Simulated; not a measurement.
Geometry relaxation, with input and output: CaZr$_{2}$Br$_{2}$ (part 1 of 2)

System: CaZr$_{2}$Br$_{2}$ (5 atoms in the cell).
Method: DFT PBE+D3(BJ), scalar-relativistic, plane waves, PAW, no spin polarisation.

The structure derives from an entry of the Crystallography Open Database. It belongs to a series of runs on one base structure; here: 1 Ca put on empty site 1 of 1 host cells, relaxed. Figures and captions count atoms from 1; the log counts them from 0 in places.

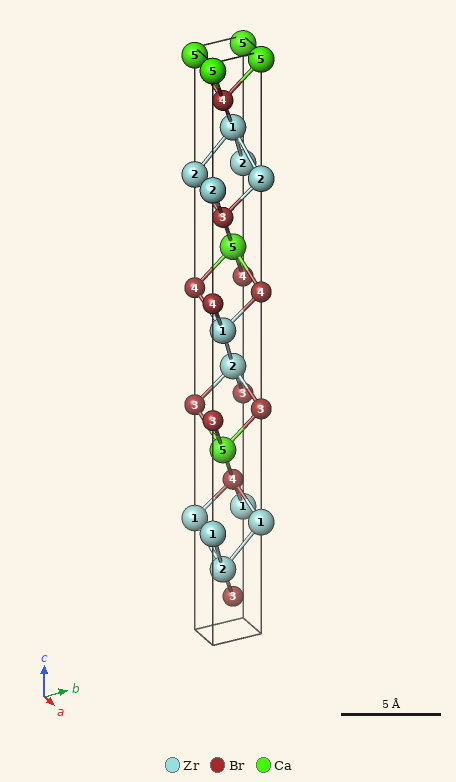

Fig. 1: The input geometry (ball-and-stick view of the cell 3 times as large as that of the calculation, set on its symmetry axes, seen slightly off an axis; atoms are numbered from 1 in the order of the input).

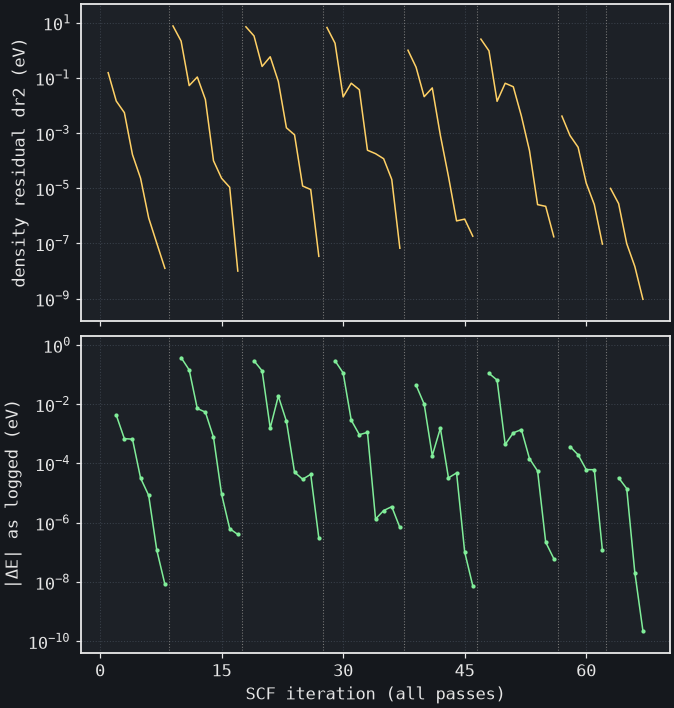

Fig. 2: Convergence of the self-consistent field: density residual dr2 and size of the energy change against the SCF iteration. The dotted lines part the SCF passes of the relaxation: geometry steps, rejected trials and re-solves on a re-selected basis. The 8 passes take 5 to 10 iterations each, 67 in all.

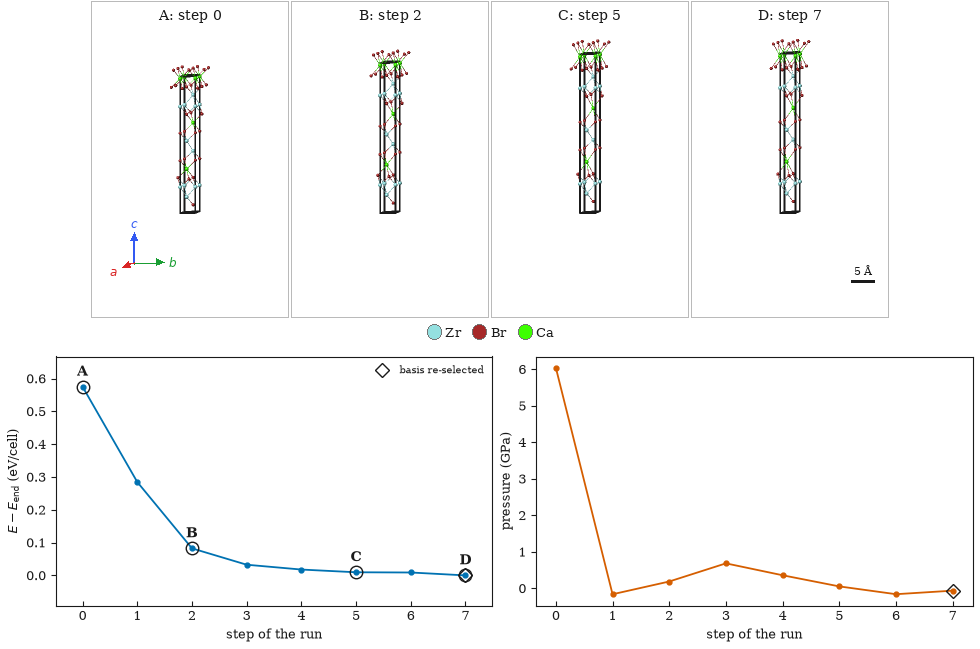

Fig. 3: Frames of the relaxation (ball-and-stick view of the cell 3 times as large as that of the calculation, set on its symmetry axes, with bonded neighbours outside it, seen slightly off an axis) above the curves, on which the letters mark them (the first geometry is step 0 here and step 1 in the log).

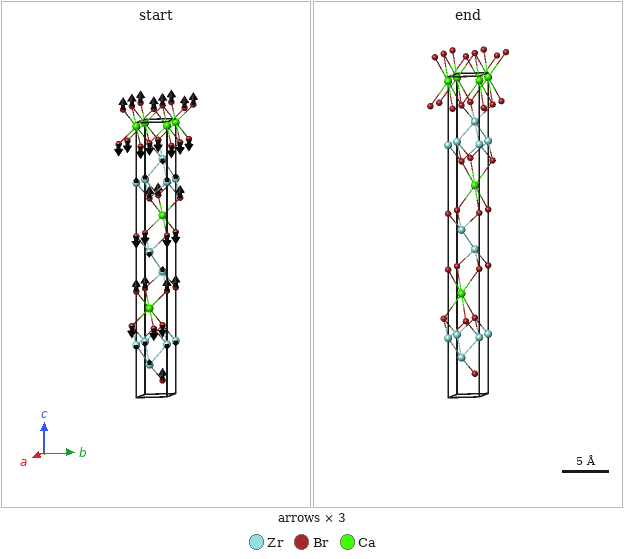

Fig. 4: Before (left) and after (right) the relaxation, at one scale (ball-and-stick view of the cell 3 times as large as that of the calculation, set on its symmetry axes, with bonded neighbours outside it, seen slightly off an axis). The black arrows give the displacements (without the part carried along by the change of the cell), magnified 3 times. Over 6 geometry steps the energy falls by 0.566 eV per cell of the calculation. The largest force component goes from 0.29 to 0.025 eV/Å. The pressure goes from 6.04 to −0.06 GPa. The largest moves relative to the cell, 0.47 Å, are those of Br3 and Br4. By element the largest moves are Br 0.47 Å, Zr 0.21 Å. Ca stays in place. The drawn cell changes as follows: a = b 3.487 → 3.530 Å (+1.2 %), c 30.450 → 35.524 Å (+16.7 %); the volume changes by +19.5 %. Among the contacts that change: Br3–Ca5 2.850 → 3.481 Å, Zr1–Br4 2.762 → 2.818 Å, Zr1–Zr2 3.082 → 3.077 Å. Among the angles that change: Ca5–Br4–Ca5 75.4° → 60.9°, Br3–Ca5–Br4 104.6° → 119.1°, Br3–Ca5–Br3 75.4° → 60.9°. The space group stays R-3m (No. 166). A last SCF at the same geometry on a re-selected plane-wave basis shifts the energy by −8.8 meV per cell of the calculation. (Atoms are counted from 1 in the order of the input.)

The input and output of the run follow.

### Input file
```yaml
crystal:
  lattice:
    - [1.7434252392, 1.0065670312, 10.1498463459]
    - [-1.7434252392, 1.0065670312, 10.1498463459]
    - [0.0, -2.0131340624, 10.1498463459]
  atoms:
    - { symbol: Zr, position: [0.1915510494, 0.1915510494, 0.1915510494] }
    - { symbol: Zr, position: [0.7815627214, 0.7815627214, 0.7815627214] }
    - { symbol: Br, position: [0.3861431876, 0.3861431876, 0.3861431876] }
    - { symbol: Br, position: [0.5869705833, 0.5869705833, 0.5869705833] }
    - { symbol: Ca, position: [-0.0134431145, -0.0134431145, -0.0134431145] }
basis:
  ecutwfc: 420
kpoints:
  mp_grid: { grid: [6, 6, 6] }
hamiltonian:
  xc: pbe
  dispersion: d3bj
scf:
  occupations: { method: gaussian, width: 0.1 }
output:
  forces: true
  stress: true
  eigenvalues: true
relax:
  adjacent_minimum: "off"
  f_tol: 0.0325
  max_steps: 70
  cell: { stress_tol: 0.24 }
```

Run as:
```bash
dft run input.yaml --threads 2 --pin off --max-ram 5120MiB --backend cpu --events-out ev --progress --plain --runs-dir out
```

### What the program printed
```
basis.fft_grid_basis auto: the FFT boxes are laid along the combinations [[1, 0, -1], [0, 1, -1], [0, 0, 1]] of the cell's own vectors, 3.487, 3.487 and 10.348 Å long. The dense box has 24×24×72 points. Along the cell's own vectors, as sized, it would have 72×72×72, 9.00 times as many. Of the 12 symmetry operations that the crystal satisfies within crystal.symmetry.tolerance (time reversal apart; of a slab, those that keep its plane) the dense box along the cell's own vectors carries 12, and the one as laid loses 8 of those. basis.fft_grid_basis: typed keeps the cell's own vectors: state it where this run's energies or levels are differenced outside the engine with another run's, or held beside a run that keeps those vectors.
Engine: dft, aarch64-unknown-linux-gnu
Pseudopotentials: kind: paw
Pseudopotential: Zr, paw, valence charge 12, recommended cutoff 420 eV (normal), Zr.paw
Pseudopotential: Br, paw, valence charge 7, recommended cutoff 420 eV (normal), Br.paw
Pseudopotential: Ca, paw, valence charge 10, recommended cutoff 420 eV (normal), Ca.paw
Functional definition: PBE
  parameter kappa = 0.804
  parameter beta = 0.06672455060314922
  exchange = pbe_x(kappa = kappa, mu = beta*pi^2/3)
  correlation = pbe_c(beta = beta)
Crystal: 5 atoms, lattice volume = 106.870 Å³
Basis set: ecut = 420 eV, 2085 PW (Γ), FFT grids on a1−a3, a2−a3, a3, exchange–correlation on 48×48×144 points (8 copies of the dense FFT grid, shifted against one another)
Bands: 29, of which v1, the nominal top of the filled ones, is band 24 counted from 1 (23 counted from 0)
Symmetry: 12 space group operations
Space group: R-3m (ITA 166), of the structure as read, at distance tolerance 4.7e-5 Å
k-points: 32 of 216
Non-local potential: Zr, projectors of the file, l = 0: 3, l = 1: 2, l = 2: 2, l = 3: 2
Non-local potential: Br, projectors of the file, l = 0: 2, l = 1: 2, l = 2: 2
Non-local potential: Ca, projectors of the file, l = 0: 3, l = 1: 2, l = 2: 2
PAW form: soft (Blöchl's): semilocal exchange-correlation on the pseudo side does not see the compensation charge
PAW one-centre angular grid: Zr, 590 points (default); XC on 64 Gauss nodes
PAW one-centre angular grid: Br, 110 points (default); XC on 64 Gauss nodes
PAW one-centre angular grid: Ca, 110 points (default); XC on 64 Gauss nodes
Initial density: superposition of atomic densities (neutral atoms: chi_scale 0, normalization atom), corrected by the library's trained network
Initial wavefunctions: pseudopotential atomic-orbital guess
Functional: x = pbe(κ = 0.804, μ = 0.2195149727645171), c = pbe(β = 0.06672455060314922)
SCF iter   1: F=—  HF=-15755.495315 eV  |F-HF|=—  |Δ(HF+E_count)|=         —  Δρ=5.25e-3  dr2=1.55e-1  ethr=1.77e-3  ⟨swp⟩=7.8  Hψ=4803  notcnv=0
preconditioner: auto → Kerker (q_TF=auto, 2.388 Å⁻¹)  [metal: Δε(μ)=0.088 eV  Ē_g=5.631 eV  σ=0.100 eV  W_gap=0.40  n_scr=30 (ndim 8)  ℏωp=16.1 eV  f_vac=0.000  D(μ)=4.10/eV (n_scr^D=38)]
SCF iter   2: F=—  HF=-15755.491042 eV  |F-HF|=—  |Δ(HF+E_count)|=   4.27e-3  Δρ=3.03e-3  dr2=1.45e-2  ethr=3.24e-4  ⟨swp⟩=1.7  Hψ=1220  notcnv=0
SCF iter   3: F=—  HF=-15755.490355 eV  |F-HF|=—  |Δ(HF+E_count)|=   6.87e-4  Δρ=1.65e-3  dr2=5.52e-3  ethr=3.02e-5  ⟨swp⟩=1.5  Hψ=954  notcnv=0
SCF iter   4: F=—  HF=-15755.489694 eV  |F-HF|=—  |Δ(HF+E_count)|=   6.61e-4  Δρ=2.57e-4  dr2=1.66e-4  ethr=1.15e-5  ⟨swp⟩=2.0  Hψ=1202  notcnv=0
SCF iter   5: F=—  HF=-15755.489662 eV  |F-HF|=—  |Δ(HF+E_count)|=   3.21e-5  Δρ=9.10e-5  dr2=2.31e-5  ethr=3.46e-7  ⟨swp⟩=2.0  Hψ=1264  notcnv=0
SCF iter   6: F=—  HF=-15755.489670 eV  |F-HF|=—  |Δ(HF+E_count)|=   8.34e-6  Δρ=2.21e-5  dr2=8.43e-7  ethr=4.82e-8  ⟨swp⟩=2.1  Hψ=1395  notcnv=0
SCF iter   7: F=—  HF=-15755.489670 eV  |F-HF|=—  |Δ(HF+E_count)|=   1.19e-7  Δρ=4.86e-6  dr2=1.02e-7  ethr=2.08e-10  ⟨swp⟩=7.5  Hψ=4794  notcnv=0
SCF iter   8: F=-15755.489670 eV  HF=-15755.489670 eV  |F-HF|=1.10e-8  |Δ(HF+E_count)|=   8.36e-9  Δρ=1.24e-6  dr2=1.26e-8  ethr=2.08e-10  ⟨swp⟩=3.8  Hψ=2606  notcnv=0
SCF 1 converged in 8 iterations: F = -15755.489670 eV  dr2 = 1.26e-8
  greatest PAW one-centre occupation: 0.996 electrons in one spin orbital (limit 2), on the Zr atom at site 1 (counted from 0), in its partial waves of l = 0
relax step   1: F+E_penalty+E_count = -15755.48967044 eV  Δ(F+E_penalty+E_count) = +0.000e0 eV  max|allowed force component| = 2.856e-1 eV/Å  Δτ_max = 0.0000 Å  P = +6.038 GPa  Ω = 106.870 Å³  (8 SCF iters, dr2 threshold 1.00e-7 eV, accepted)
Crystal: 5 atoms, lattice volume = 117.355 Å³
Basis set: ecut = 420 eV, 2267 PW (Γ), FFT grids on a1−a3, a2−a3, a3, exchange–correlation on 48×48×144 points (8 copies of the dense FFT grid, shifted against one another)
Initial density: handed on by an earlier stage of this run
Initial wavefunctions: those handed on with the density
SCF iter   1: F=—  HF=-15756.313914 eV  |F-HF|=—  |Δ(HF+E_count)|=         —  Δρ=1.86e-2  dr2=7.64e0  ethr=3.10e-3  ⟨swp⟩=9.4  Hψ=4268  notcnv=0
preconditioner: auto → Kerker (q_TF=auto, 2.351 Å⁻¹)  [metal: Δε(μ)=0.028 eV  Ē_g=5.562 eV  σ=0.100 eV  W_gap=0.16  n_scr=30 (ndim 8)  ℏωp=15.3 eV  f_vac=0.000  D(μ)=1.96/eV (n_scr^D=4)]
SCF iter   2: F=—  HF=-15755.938082 eV  |F-HF|=—  |Δ(HF+E_count)|=   3.76e-1  Δρ=9.42e-3  dr2=2.17e0  ethr=3.10e-3  ⟨swp⟩=2.2  Hψ=1283  notcnv=0  defer=4
SCF iter   3: F=—  HF=-15755.793582 eV  |F-HF|=—  |Δ(HF+E_count)|=   1.44e-1  Δρ=4.21e-3  dr2=5.28e-2  ethr=3.10e-3  ⟨swp⟩=2.0  Hψ=1103  notcnv=0  defer=4
SCF iter   4: F=—  HF=-15755.786413 eV  |F-HF|=—  |Δ(HF+E_count)|=   7.17e-3  Δρ=2.26e-3  dr2=1.08e-1  ethr=1.10e-4  ⟨swp⟩=2.7  Hψ=1503  notcnv=0
SCF iter   5: F=—  HF=-15755.781015 eV  |F-HF|=—  |Δ(HF+E_count)|=   5.40e-3  Δρ=1.12e-3  dr2=1.65e-2  ethr=1.10e-4  ⟨swp⟩=1.9  Hψ=1063  notcnv=0
SCF iter   6: F=—  HF=-15755.780252 eV  |F-HF|=—  |Δ(HF+E_count)|=   7.63e-4  Δρ=2.00e-4  dr2=1.00e-4  ethr=3.44e-5  ⟨swp⟩=1.1  Hψ=930  notcnv=0
SCF iter   7: F=—  HF=-15755.780243 eV  |F-HF|=—  |Δ(HF+E_count)|=   9.17e-6  Δρ=6.59e-5  dr2=2.30e-5  ethr=2.09e-7  ⟨swp⟩=2.0  Hψ=1387  notcnv=0
SCF iter   8: F=—  HF=-15755.780243 eV  |F-HF|=—  |Δ(HF+E_count)|=   6.30e-7  Δρ=2.94e-5  dr2=1.09e-5  ethr=4.79e-8  ⟨swp⟩=1.2  Hψ=950  notcnv=0
SCF iter   9: F=-15755.780242 eV  HF=-15755.780242 eV  |F-HF|=1.33e-9  |Δ(HF+E_count)|=   4.01e-7  Δρ=3.11e-6  dr2=1.00e-8  ethr=1.04e-9  ⟨swp⟩=6.9  Hψ=4512  notcnv=0
SCF 2 converged in 9 iterations: F = -15755.780242 eV  dr2 = 1.00e-8
relax step   2: F+E_penalty+E_count = -15755.78024224 eV  Δ(F+E_penalty+E_count) = -2.906e-1 eV  max|allowed force component| = 5.049e-1 eV/Å  Δτ_max = 0.0735 Å  P = -0.162 GPa  Ω = 117.355 Å³  energy of the carried Pulay correction = -1.167e-3 eV  (9 SCF iters, dr2 threshold 5.00e-7 eV, accepted)
Crystal: 5 atoms, lattice volume = 120.363 Å³
Basis set: ecut = 420 eV, 2341 PW (Γ), FFT grids on a1−a3, a2−a3, a3, exchange–correlation on 48×48×144 points (8 copies of the dense FFT grid, shifted against one another)
SCF iter   1: F=—  HF=-15756.429212 eV  |F-HF|=—  |Δ(HF+E_count)|=         —  Δρ=1.85e-2  dr2=7.13e0  ethr=3.10e-3  ⟨swp⟩=9.5  Hψ=4926  notcnv=0
preconditioner: auto → Resta (q_TF=auto, 2.341 Å⁻¹)  ε∞=9.5  [insulator: Δε(μ)=0.376 eV  Ē_g=5.189 eV  σ=0.100 eV  W_gap=0.56  n_scr=32 (ndim 8)  ℏωp=15.1 eV  f_vac=0.000  D(μ)=3.23/eV (n_scr^D=24)  ε∞_Penn≈9.5]
SCF iter   2: F=—  HF=-15756.136455 eV  |F-HF|=—  |Δ(HF+E_count)|=   2.93e-1  Δρ=1.50e-2  dr2=3.33e0  ethr=3.10e-3  ⟨swp⟩=2.7  Hψ=1602  notcnv=0
preconditioner: auto → Kerker (q_TF=auto, 2.341 Å⁻¹)  [metal: Δε(μ)=0.010 eV  Ē_g=5.103 eV  σ=0.100 eV  W_gap=0.05  n_scr=32 (ndim 8)  ℏωp=15.1 eV  f_vac=0.000  D(μ)=7.01/eV (n_scr^D=64)]
SCF iter   3: F=—  HF=-15756.002516 eV  |F-HF|=—  |Δ(HF+E_count)|=   1.34e-1  Δρ=4.97e-3  dr2=2.61e-1  ethr=3.10e-3  ⟨swp⟩=1.8  Hψ=1181  notcnv=0
SCF iter   4: F=—  HF=-15756.004085 eV  |F-HF|=—  |Δ(HF+E_count)|=   1.57e-3  Δρ=5.43e-3  dr2=5.85e-1  ethr=5.44e-4  ⟨swp⟩=2.0  Hψ=1355  notcnv=0
SCF iter   5: F=—  HF=-15755.985250 eV  |F-HF|=—  |Δ(HF+E_count)|=   1.88e-2  Δρ=1.99e-3  dr2=7.48e-2  ethr=5.44e-4  ⟨swp⟩=1.0  Hψ=1009  notcnv=0
SCF iter   6: F=—  HF=-15755.982585 eV  |F-HF|=—  |Δ(HF+E_count)|=   2.67e-3  Δρ=3.23e-4  dr2=1.56e-3  ethr=1.56e-4  ⟨swp⟩=1.0  Hψ=1040  notcnv=0
SCF iter   7: F=—  HF=-15755.982533 eV  |F-HF|=—  |Δ(HF+E_count)|=   5.12e-5  Δρ=2.18e-4  dr2=8.67e-4  ethr=3.26e-6  ⟨swp⟩=1.8  Hψ=997  notcnv=0
SCF iter   8: F=—  HF=-15755.982504 eV  |F-HF|=—  |Δ(HF+E_count)|=   2.93e-5  Δρ=3.19e-5  dr2=1.21e-5  ethr=1.81e-6  ⟨swp⟩=1.0  Hψ=929  notcnv=0
SCF iter   9: F=—  HF=-15755.982461 eV  |F-HF|=—  |Δ(HF+E_count)|=   4.29e-5  Δρ=2.26e-5  dr2=9.02e-6  ethr=2.51e-8  ⟨swp⟩=2.0  Hψ=1137  notcnv=0
SCF iter  10: F=-15755.982461 eV  HF=-15755.982461 eV  |F-HF|=2.58e-8  |Δ(HF+E_count)|=   3.03e-7  Δρ=2.60e-6  dr2=3.42e-8  ethr=1.04e-9  ⟨swp⟩=5.9  Hψ=4080  notcnv=0
the search or the solves at the SCF's close seem to have found levels that the self-consistency loop had missed (the run counts 1). By its estimate they hold under 1e-12 electrons; where the run keeps them, the occupations were computed again with them
SCF 3 converged in 10 iterations: F = -15755.982461 eV  dr2 = 3.42e-8
relax step   3: F+E_penalty+E_count = -15755.98246072 eV  Δ(F+E_penalty+E_count) = -2.022e-1 eV  max|allowed force component| = 1.754e-1 eV/Å  Δτ_max = 0.1196 Å  P = +0.187 GPa  Ω = 120.363 Å³  energy of the carried Pulay correction = -1.483e-3 eV  (10 SCF iters, dr2 threshold 5.00e-7 eV, accepted)
Crystal: 5 atoms, lattice volume = 123.576 Å³
Basis set: ecut = 420 eV, 2415 PW (Γ), FFT grids on a1−a3, a2−a3, a3, exchange–correlation on 48×48×144 points (8 copies of the dense FFT grid, shifted against one another)
SCF iter   1: F=—  HF=-15756.445000 eV  |F-HF|=—  |Δ(HF+E_count)|=         —  Δρ=1.66e-2  dr2=6.74e0  ethr=3.10e-3  ⟨swp⟩=8.9  Hψ=4571  notcnv=0
preconditioner: auto → Kerker (q_TF=auto, 2.330 Å⁻¹)  [metal: Δε(μ)=0.026 eV  Ē_g=5.007 eV  σ=0.100 eV  W_gap=0.15  n_scr=32 (ndim 8)  ℏωp=14.9 eV  f_vac=0.000  D(μ)=2.74/eV (n_scr^D=6)]
SCF iter   2: F=—  HF=-15756.151614 eV  |F-HF|=—  |Δ(HF+E_count)|=   2.93e-1  Δρ=8.14e-3  dr2=1.81e0  ethr=3.10e-3  ⟨swp⟩=1.5  Hψ=1211  notcnv=0
SCF iter   3: F=—  HF=-15756.037310 eV  |F-HF|=—  |Δ(HF+E_count)|=   1.14e-1  Δρ=3.00e-3  dr2=2.05e-2  ethr=3.10e-3  ⟨swp⟩=1.9  Hψ=1000  notcnv=0
SCF iter   4: F=—  HF=-15756.034409 eV  |F-HF|=—  |Δ(HF+E_count)|=   2.90e-3  Δρ=1.54e-3  dr2=6.43e-2  ethr=4.28e-5  ⟨swp⟩=2.7  Hψ=1809  notcnv=0
SCF iter   5: F=—  HF=-15756.033473 eV  |F-HF|=—  |Δ(HF+E_count)|=   9.36e-4  Δρ=1.44e-3  dr2=3.74e-2  ethr=4.28e-5  ⟨swp⟩=1.9  Hψ=1038  notcnv=0
SCF iter   6: F=—  HF=-15756.032348 eV  |F-HF|=—  |Δ(HF+E_count)|=   1.12e-3  Δρ=2.90e-4  dr2=2.40e-4  ethr=4.28e-5  ⟨swp⟩=1.0  Hψ=929  notcnv=0
SCF iter   7: F=—  HF=-15756.032349 eV  |F-HF|=—  |Δ(HF+E_count)|=   1.33e-6  Δρ=1.14e-4  dr2=1.80e-4  ethr=5.00e-7  ⟨swp⟩=2.0  Hψ=1095  notcnv=0
SCF iter   8: F=—  HF=-15756.032347 eV  |F-HF|=—  |Δ(HF+E_count)|=   2.57e-6  Δρ=8.28e-5  dr2=1.18e-4  ethr=3.75e-7  ⟨swp⟩=1.0  Hψ=928  notcnv=0
SCF iter   9: F=—  HF=-15756.032343 eV  |F-HF|=—  |Δ(HF+E_count)|=   3.48e-6  Δρ=3.12e-5  dr2=2.10e-5  ethr=2.45e-7  ⟨swp⟩=1.0  Hψ=928  notcnv=0
SCF iter  10: F=-15756.032343 eV  HF=-15756.032343 eV  |F-HF|=5.31e-8  |Δ(HF+E_count)|=   6.89e-7  Δρ=3.37e-6  dr2=6.74e-8  ethr=1.04e-9  ⟨swp⟩=5.6  Hψ=3963  notcnv=0
SCF 4 converged in 10 iterations: F = -15756.032343 eV  dr2 = 6.74e-8
relax step   4: F+E_penalty+E_count = -15756.03234264 eV  Δ(F+E_penalty+E_count) = -4.988e-2 eV  max|allowed force component| = 2.900e-1 eV/Å  Δτ_max = 0.1171 Å  P = +0.684 GPa  Ω = 123.576 Å³  energy of the carried Pulay correction = -1.810e-3 eV  (10 SCF iters, dr2 threshold 5.00e-7 eV, accepted)
Crystal: 5 atoms, lattice volume = 124.891 Å³
Basis set: ecut = 420 eV, 2433 PW (Γ), FFT grids on a1−a3, a2−a3, a3, exchange–correlation on 48×48×144 points (8 copies of the dense FFT grid, shifted against one another)
iter 1 solved again at ethr=2.11e-3 eV; its pass at ethr=3.10e-3 eV (dr2=1.01e0 eV) is discarded
```

The PBE+D3(BJ) cell relaxation behind this (5 atoms in its input) took 31 s on 2 threads of Arm Neoverse V2, with a peak memory of 0.44 GiB. The machine was shared, so the time is rough. The program was a development build.
